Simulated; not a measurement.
# TiAl: a line through an energy map, part 2 of 2

One line of a two-coordinate grid on TiAl (P4/mmm, No. 123; 2 atoms in the cell): c/a of the conventional cell is varied, at volume per atom = 15.58 Å³.

DFT PBE, scalar-relativistic, plane waves, PAW. The steps go on from the part before.

**5. Point (15.58 Å³, 1.388)**

Input file input.yaml:

```yaml
crystal:
  lattice:
    - [2.8211931024, 0.0, 0.0]
    - [0.0, 2.8211931024, 0.0]
    - [0.0, 0.0, 3.9152517875]
  atoms:
    - { symbol: Ti, position: [0.0, 0.0, 0.0] }
    - { symbol: Al, position: [0.5, 0.5, 0.5] }
basis:
  ecutwfc: 520.0
kpoints:
  mp_grid: { grid: [18, 18, 12] }
hamiltonian:
  xc: pbe
  pseudopotentials: { kind: paw, paw: { folder: soft_1 } }
scf:
  occupations: { method: gaussian, width: 0.15 }
output:
  forces: true
  stress: true
  eigenvalues: true
```

Run with:

```
dft run input.yaml --threads 1 --pin off --max-ram 2048MiB --backend cpu --events-out ev --progress --plain --runs-dir out
```

Log:

```text
Warning: RAYON_NUM_THREADS=1 ignored (pool sized by the plan → 1); use --threads N
Engine: dft, aarch64-unknown-linux-gnu
Pseudopotentials: kind: paw
Pseudopotential: Ti, paw, valence charge 12, recommended cutoff 420 eV (normal), <dir>
Pseudopotential: Al, paw, valence charge 3, recommended cutoff 420 eV (normal), <dir>
Functional definition: PBE
  parameter kappa = 0.804
  parameter beta = 0.06672455060314922
  exchange = pbe_x(kappa = kappa, mu = beta*pi^2/3)
  correlation = pbe_c(beta = beta)
Crystal: 2 atoms, lattice volume = 31.162 Å³
Basis set: ecut = 520 eV, 847 PW (Γ), exchange–correlation on 48×48×60 points (8 copies of the dense FFT grid, shifted against one another)
Bands: 12, of which v1, the nominal top of the filled ones, is band 8 counted from 1 (7 counted from 0)
Symmetry: 16 space group operations
Space group: P4/mmm (ITA 123), of the structure as read, at distance tolerance 3.1e-5 Å
k-points: 385 of 3888
Non-local potential: Ti, projectors of the file, l = 0: 3, l = 1: 2, l = 2: 3, l = 3: 1
Non-local potential: Al, projectors of the file, l = 0: 2, l = 1: 2, l = 2: 1
PAW form: soft (Blöchl's): semilocal exchange-correlation on the pseudo side does not see the compensation charge
PAW one-centre angular grid: Ti, 590 points (default); XC on 64 Gauss nodes
PAW one-centre angular grid: Al, 110 points (default); XC on 64 Gauss nodes
Initial density: superposition of atomic densities (chi_scale 0.1, normalization cell, long waves kept (reshape's long-wave potential 0.00 eV rms))
Initial wavefunctions: pseudopotential atomic-orbital guess
Functional: x = pbe(κ = 0.804, μ = 0.2195149727645171), c = pbe(β = 0.06672455060314922)
SCF iter   1: F=—  HF=-3038.178085 eV  |F-HF|=—  |Δ(HF+E_count)|=         —  Δρ=4.31e-2  dr2=5.50e-1  ethr=3.10e-3  ⟨swp⟩=4.9  Hψ=22921  notcnv=0
preconditioner: auto → none  [metal: Δε(μ)=0.007 eV  Ē_g=5.666 eV  σ=0.150 eV  W_gap=0.03  n_scr=6 (ndim 8)  ℏωp=17.6 eV  f_vac=0.000  D(μ)=1.59/eV (n_scr^D=14)  sad-step TF]
SCF iter   2: F=—  HF=-3038.046022 eV  |F-HF|=—  |Δ(HF+E_count)|=   1.32e-1  Δρ=2.37e-2  dr2=1.91e-1  ethr=3.10e-3  ⟨swp⟩=2.0  Hψ=9258  notcnv=0  defer=51
SCF iter   3: F=—  HF=-3037.967299 eV  |F-HF|=—  |Δ(HF+E_count)|=   7.87e-2  Δρ=2.83e-3  dr2=3.28e-3  ethr=1.27e-3  ⟨swp⟩=2.0  Hψ=7614  notcnv=0  defer=55
SCF iter   4: F=—  HF=-3037.966541 eV  |F-HF|=—  |Δ(HF+E_count)|=   7.58e-4  Δρ=7.81e-4  dr2=2.52e-4  ethr=2.19e-5  ⟨swp⟩=2.1  Hψ=7599  notcnv=0  defer=44
SCF iter   5: F=—  HF=-3037.966483 eV  |F-HF|=—  |Δ(HF+E_count)|=   5.85e-5  Δρ=2.36e-4  dr2=2.46e-5  ethr=1.68e-6  ⟨swp⟩=2.0  Hψ=5790  notcnv=0  defer=44
SCF iter   6: F=—  HF=-3037.966453 eV  |F-HF|=—  |Δ(HF+E_count)|=   2.96e-5  Δρ=5.48e-5  dr2=1.04e-6  ethr=1.64e-7  ⟨swp⟩=2.5  Hψ=5954  notcnv=0  defer=43
SCF iter   7: F=-3037.966453 eV  HF=-3037.966453 eV  |F-HF|=6.95e-9  |Δ(HF+E_count)|=   2.45e-7  Δρ=6.88e-6  dr2=1.48e-8  ethr=6.67e-10  ⟨swp⟩=5.4  Hψ=20121  notcnv=0
SCF 1 converged in 7 iterations: F = -3037.966453 eV  dr2 = 1.48e-8
SCF converged after 7 iterations
Free energy (F): -3037.966453 eV
Harris-Foulkes:  -3037.966453 eV  (|F-HF|=6.95e-9)
Internal energy: -3037.946431 eV  (E = F + TS)
E sigma→0 (E₀):  -3037.956442 eV
Entropy (-TS):   -0.020022 eV (-10.011 meV/atom)
Fermi energy:    11.480976 eV
--- Per-component energies (eV) ---
  E_band       = -157.241361
  E_kinetic    = 306.027839
  E_local      = -1106.145600  (includes V_loc(G=0)·N_el)
  E_nonlocal   = 71.782108
  E_hartree    = 462.565364
  E_xc         = -154.929894
  E_vxc        = -176.064724  (∫ρ·V_xc dr)
  E_paw        = -1512.235238  (= ΣΔE_a)
  E_vpaw       = -177.972224  (= ΣTr[D̂ρ^β])
  E_aug_tail   = -0.000029  (compensation charges beyond the density's cutoff)
  E_ewald      = -1105.010980
  E_smearing   = -0.020022  (= −TS)
  E_closure    = 0.000000  (closes the sum)
  Σ components = -3037.966453   (vs F -3037.966453, Δ=0.00e0)
--- Forces (eV/Å), atoms counted from 1 ---
  atom   1  Ti     0.00000000     0.00000000     0.00000000
  atom   2  Al     0.00000000    -0.00000000     0.00000000
  max |Σ_I F_I| component: 7.40e-32 eV/Å
--- Stress (GPa, compression-positive) ---
        4.026852       0.000000       0.000000
        0.000000       4.026852       0.000000
        0.000000       0.000000       6.840062
  P = ⅓ Tr σ = 4.9646 GPa (49.646 kbar)
--- Band table (eV; the first three rows and the last of 385) ---
  k-point 0: bands = ["-45.0422", "-21.4485", "-21.0192", "-21.0192", "2.2788", "9.6127", "10.5603", "11.5614", "13.6560", "13.6560", "14.8066", "18.3708"]
  k-point 1: bands = ["-45.0421", "-21.4502", "-21.0191", "-21.0191", "2.3493", "9.3517", "10.5746", "11.6602", "13.6213", "13.6213", "14.8080", "18.5993"]
  k-point 2: bands = ["-45.0419", "-21.4551", "-21.0190", "-21.0190", "2.5568", "8.7195", "10.6142", "11.8603", "13.5302", "13.5302", "14.8118", "19.2060"]
  k-point 384: bands = ["-44.9246", "-21.4337", "-21.4337", "-21.3515", "8.8021", "9.0055", "9.0055", "13.3081", "13.7782", "14.1913", "15.6512", "15.6512"]
```

Wall time 10 s (1 thread of Arm Neoverse V1, shared host); peak memory 0.45 GiB.

That is 14 meV/atom from the zero.

**6. Grid point (15.58 Å³, 1.445)**

input.yaml: that of step 5 with these lines changed.

```diff
@@ -2,5 +2,5 @@
   lattice:
-    - [2.8211931024, 0.0, 0.0]
-    - [0.0, 2.8211931024, 0.0]
-    - [0.0, 0.0, 3.9152517875]
+    - [2.783651446, 0.0, 0.0]
+    - [0.0, 2.783651446, 0.0]
+    - [0.0, 0.0, 4.0215698344]
   atoms:
```

Run with:

```
dft run input.yaml --threads 1 --pin off --max-ram 2048MiB --backend cpu --events-out ev --progress --plain --runs-dir out
```

Log:

```text
Warning: RAYON_NUM_THREADS=1 ignored (pool sized by the plan → 1); use --threads N
[... 9 set-up lines as earlier in the session ...]
Crystal: 2 atoms, lattice volume = 31.162 Å³
Basis set: ecut = 520 eV, 831 PW (Γ), exchange–correlation on 48×48×60 points (8 copies of the dense FFT grid, shifted against one another)
Bands: 12, of which v1, the nominal top of the filled ones, is band 8 counted from 1 (7 counted from 0)
[... 2 set-up lines as earlier in the session ...]
k-points: 385 of 3888
[... 8 set-up lines as earlier in the session ...]
SCF iter   1: F=—  HF=-3038.193202 eV  |F-HF|=—  |Δ(HF+E_count)|=         —  Δρ=4.31e-2  dr2=5.59e-1  ethr=3.10e-3  ⟨swp⟩=4.9  Hψ=22908  notcnv=0
preconditioner: auto → none  [metal: Δε(μ)=0.002 eV  Ē_g=5.657 eV  σ=0.150 eV  W_gap=0.01  n_scr=6 (ndim 8)  ℏωp=17.6 eV  f_vac=0.000  D(μ)=1.49/eV (n_scr^D=14)  sad-step TF]
SCF iter   2: F=—  HF=-3038.057534 eV  |F-HF|=—  |Δ(HF+E_count)|=   1.36e-1  Δρ=2.34e-2  dr2=2.02e-1  ethr=3.10e-3  ⟨swp⟩=2.0  Hψ=9261  notcnv=0  defer=50
SCF iter   3: F=—  HF=-3037.975584 eV  |F-HF|=—  |Δ(HF+E_count)|=   8.19e-2  Δρ=3.36e-3  dr2=5.75e-3  ethr=1.35e-3  ⟨swp⟩=2.0  Hψ=7601  notcnv=0  defer=52
SCF iter   4: F=—  HF=-3037.974155 eV  |F-HF|=—  |Δ(HF+E_count)|=   1.43e-3  Δρ=8.88e-4  dr2=3.10e-4  ethr=3.83e-5  ⟨swp⟩=1.9  Hψ=7485  notcnv=0  defer=38
SCF iter   5: F=—  HF=-3037.974079 eV  |F-HF|=—  |Δ(HF+E_count)|=   7.55e-5  Δρ=1.73e-4  dr2=9.59e-6  ethr=2.07e-6  ⟨swp⟩=2.4  Hψ=5928  notcnv=0  defer=37
SCF iter   6: F=—  HF=-3037.974046 eV  |F-HF|=—  |Δ(HF+E_count)|=   3.36e-5  Δρ=2.82e-5  dr2=1.55e-7  ethr=6.39e-8  ⟨swp⟩=2.1  Hψ=6133  notcnv=0  defer=37
SCF iter   7: F=-3037.974046 eV  HF=-3037.974046 eV  |F-HF|=5.05e-11  |Δ(HF+E_count)|=   3.03e-8  Δρ=2.73e-6  dr2=1.29e-9  ethr=6.67e-10  ⟨swp⟩=5.0  Hψ=19132  notcnv=0
SCF 1 converged in 7 iterations: F = -3037.974046 eV  dr2 = 1.29e-9
SCF converged after 7 iterations
Free energy (F): -3037.974046 eV
Harris-Foulkes:  -3037.974046 eV  (|F-HF|=5.05e-11)
Internal energy: -3037.954260 eV  (E = F + TS)
E sigma→0 (E₀):  -3037.964153 eV
Entropy (-TS):   -0.019785 eV (-9.893 meV/atom)
Fermi energy:    11.465012 eV
--- Per-component energies (eV) ---
  E_band       = -157.180974
  E_kinetic    = 306.076893
  E_local      = -1117.429025  (includes V_loc(G=0)·N_el)
  E_nonlocal   = 71.773292
  E_hartree    = 468.241964
  E_xc         = -154.942962
  E_vxc        = -176.083599  (∫ρ·V_xc dr)
  E_paw        = -1512.248403  (= ΣΔE_a)
  E_vpaw       = -178.002603  (= ΣTr[D̂ρ^β])
  E_aug_tail   = -0.000028  (compensation charges beyond the density's cutoff)
  E_ewald      = -1099.425992
  E_smearing   = -0.019785  (= −TS)
  E_closure    = 0.000000  (closes the sum)
  Σ components = -3037.974046   (vs F -3037.974046, Δ=0.00e0)
--- Forces (eV/Å), atoms counted from 1 ---
  atom   1  Ti     0.00000000     0.00000000     0.00000000
  atom   2  Al     0.00000000     0.00000000     0.00000000
  max |Σ_I F_I| component: 4.44e-31 eV/Å
--- Stress (GPa, compression-positive) ---
        5.097388       0.000000       0.000000
        0.000000       5.097388       0.000000
        0.000000       0.000000       4.966844
  P = ⅓ Tr σ = 5.0539 GPa (50.539 kbar)
--- Band table (eV; the first three rows and the last of 385) ---
  k-point 0: bands = ["-45.0438", "-21.4555", "-20.9836", "-20.9836", "2.2438", "9.5103", "10.5595", "11.1196", "13.7339", "13.7339", "14.9427", "17.9126"]
  k-point 1: bands = ["-45.0437", "-21.4569", "-20.9835", "-20.9835", "2.3097", "9.2173", "10.5709", "11.2669", "13.7066", "13.7066", "14.9437", "18.1198"]
  k-point 2: bands = ["-45.0436", "-21.4607", "-20.9834", "-20.9834", "2.5032", "8.5585", "10.6024", "11.5325", "13.6345", "13.6345", "14.9463", "18.6796"]
  k-point 384: bands = ["-44.9079", "-21.4478", "-21.4478", "-21.3385", "8.8194", "9.1143", "9.1143", "13.4712", "13.7054", "14.1703", "15.8001", "15.8001"]
```

Wall time 10 s (1 thread of Arm Neoverse V1, shared host); peak memory 0.45 GiB.

That is 10 meV/atom from the zero.

**7. The run at (15.58 Å³, 1.630)**

input.yaml: that of step 6 with these lines changed.

```diff
@@ -2,5 +2,5 @@
   lattice:
-    - [2.783651446, 0.0, 0.0]
-    - [0.0, 2.783651446, 0.0]
-    - [0.0, 0.0, 4.0215698344]
+    - [2.6739592704, 0.0, 0.0]
+    - [0.0, 2.6739592704, 0.0]
+    - [0.0, 0.0, 4.3582862148]
   atoms:
```

Run with:

```
dft run input.yaml --threads 1 --pin off --max-ram 2048MiB --backend cpu --events-out ev --progress --plain --runs-dir out
```

Log:

```text
Warning: RAYON_NUM_THREADS=1 ignored (pool sized by the plan → 1); use --threads N
[... 9 set-up lines as earlier in the session ...]
Crystal: 2 atoms, lattice volume = 31.162 Å³
Basis set: ecut = 520 eV, 813 PW (Γ), exchange–correlation on 40×40×72 points (8 copies of the dense FFT grid, shifted against one another)
Bands: 12, of which v1, the nominal top of the filled ones, is band 8 counted from 1 (7 counted from 0)
[... 2 set-up lines as earlier in the session ...]
k-points: 385 of 3888
[... 8 set-up lines as earlier in the session ...]
SCF iter   1: F=—  HF=-3038.124996 eV  |F-HF|=—  |Δ(HF+E_count)|=         —  Δρ=4.06e-2  dr2=6.41e-1  ethr=3.10e-3  ⟨swp⟩=4.8  Hψ=22988  notcnv=0
preconditioner: auto → none  [metal: Δε(μ)=0.006 eV  Ē_g=5.610 eV  σ=0.150 eV  W_gap=0.02  n_scr=6 (ndim 8)  ℏωp=17.6 eV  f_vac=0.000  D(μ)=1.38/eV (n_scr^D=14)  sad-step TF]
SCF iter   2: F=—  HF=-3037.988813 eV  |F-HF|=—  |Δ(HF+E_count)|=   1.36e-1  Δρ=2.27e-2  dr2=3.22e-1  ethr=3.10e-3  ⟨swp⟩=2.0  Hψ=9271  notcnv=0  defer=38
SCF iter   3: F=—  HF=-3037.886758 eV  |F-HF|=—  |Δ(HF+E_count)|=   1.02e-1  Δρ=5.38e-3  dr2=2.44e-2  ethr=2.14e-3  ⟨swp⟩=2.0  Hψ=7657  notcnv=0  defer=39
SCF iter   4: F=—  HF=-3037.880760 eV  |F-HF|=—  |Δ(HF+E_count)|=   6.00e-3  Δρ=1.27e-3  dr2=4.52e-4  ethr=1.63e-4  ⟨swp⟩=1.9  Hψ=8066  notcnv=0  defer=31
SCF iter   5: F=—  HF=-3037.880655 eV  |F-HF|=—  |Δ(HF+E_count)|=   1.05e-4  Δρ=1.73e-4  dr2=6.13e-6  ethr=3.01e-6  ⟨swp⟩=2.4  Hψ=5951  notcnv=0  defer=31
SCF iter   6: F=—  HF=-3037.880615 eV  |F-HF|=—  |Δ(HF+E_count)|=   3.98e-5  Δρ=2.80e-5  dr2=1.69e-7  ethr=4.09e-8  ⟨swp⟩=2.6  Hψ=7046  notcnv=0  defer=31
SCF iter   7: F=-3037.880615 eV  HF=-3037.880615 eV  |F-HF|=2.96e-10  |Δ(HF+E_count)|=   1.97e-8  Δρ=2.55e-6  dr2=1.22e-9  ethr=6.67e-10  ⟨swp⟩=5.2  Hψ=19537  notcnv=0
SCF 1 converged in 7 iterations: F = -3037.880615 eV  dr2 = 1.22e-9
SCF converged after 7 iterations
Free energy (F): -3037.880615 eV
Harris-Foulkes:  -3037.880615 eV  (|F-HF|=2.96e-10)
Internal energy: -3037.861897 eV  (E = F + TS)
E sigma→0 (E₀):  -3037.871256 eV
Entropy (-TS):   -0.018718 eV (-9.359 meV/atom)
Fermi energy:    11.509418 eV
--- Per-component energies (eV) ---
  E_band       = -156.219379
  E_kinetic    = 306.560183
  E_local      = -1162.878968  (includes V_loc(G=0)·N_el)
  E_nonlocal   = 71.967756
  E_hartree    = 491.316412
  E_xc         = -154.976435
  E_vxc        = -176.134995  (∫ρ·V_xc dr)
  E_paw        = -1512.441346  (= ΣΔE_a)
  E_vpaw       = -178.365550  (= ΣTr[D̂ρ^β])
  E_aug_tail   = -0.000026  (compensation charges beyond the density's cutoff)
  E_ewald      = -1077.409472
  E_smearing   = -0.018718  (= −TS)
  E_closure    = 0.000000  (closes the sum)
  Σ components = -3037.880615   (vs F -3037.880615, Δ=0.00e0)
--- Forces (eV/Å), atoms counted from 1 ---
  atom   1  Ti     0.00000000     0.00000000     0.00000000
  atom   2  Al     0.00000000    -0.00000000     0.00000000
  max |Σ_I F_I| component: 4.44e-31 eV/Å
--- Stress (GPa, compression-positive) ---
        9.245503       0.000000       0.000000
        0.000000       9.245503       0.000000
        0.000000       0.000000      -3.070003
  P = ⅓ Tr σ = 5.1403 GPa (51.403 kbar)
--- Band table (eV; the first three rows and the last of 385) ---
  k-point 0: bands = ["-44.9690", "-21.3570", "-20.7958", "-20.7958", "2.1065", "9.2129", "9.9546", "10.5286", "14.1084", "14.1084", "15.4072", "16.5048"]
  k-point 1: bands = ["-44.9690", "-21.3576", "-20.7958", "-20.7958", "2.1591", "8.7870", "10.2759", "10.5339", "14.0959", "14.0959", "15.4075", "16.6622"]
  k-point 2: bands = ["-44.9689", "-21.3594", "-20.7958", "-20.7958", "2.3124", "8.0791", "10.5482", "10.6929", "14.0623", "14.0623", "15.4083", "17.1038"]
  k-point 384: bands = ["-44.7592", "-21.4448", "-21.4448", "-21.1744", "8.8427", "9.5259", "9.5259", "13.6728", "14.0413", "14.1517", "15.9477", "15.9477"]
```

It took 9.9 s on 1 thread of Arm Neoverse V1, shared host; peak memory 0.45 GiB.

On the map this point reads 57 meV/atom.

**8. The line in numbers**

The summary covers parts 1 to 2.

| c/a of the conventional cell | step | energy (meV/atom) | slope (meV/atom per unit) | pressure (GPa) |
| --- | --- | --- | --- | --- |
| 1.281 | 3 | 40 | −367 | 4.77 |
| 1.333 | 4 | 24 | −247 | 4.84 |
| 1.388 | 5 | 14 | −131 | 4.96 |
| 1.445 | 6 | 10 | 6 | 5.05 |
| 1.504 | – | 15 | 168 | 5.07 |
| 1.566 | – | 30 | 328 | 5.08 |
| 1.630 | 7 | 57 | 490 | 5.14 |

Energies count from the relaxed crystal. Rows without a step come from runs not printed here or follow by symmetry. Slopes come from the forces (and the stress, where the cell changes), not from differences of energies.

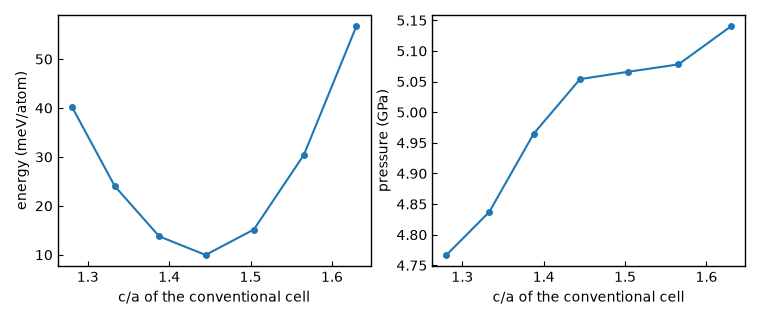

Energy and pressure along the line.

**Reading.** The lowest point of the line is at 1.445, 10 meV/atom from the zero. Energies and slopes round the minimum, fitted together, put the minimum at 1.4424, with a curvature of about 2700 meV/atom per (unit)². The highest point computed, at 1.630, lies 47 meV/atom above the lowest. This is one cut through a surface in two coordinates; the map's lowest point lies off it.
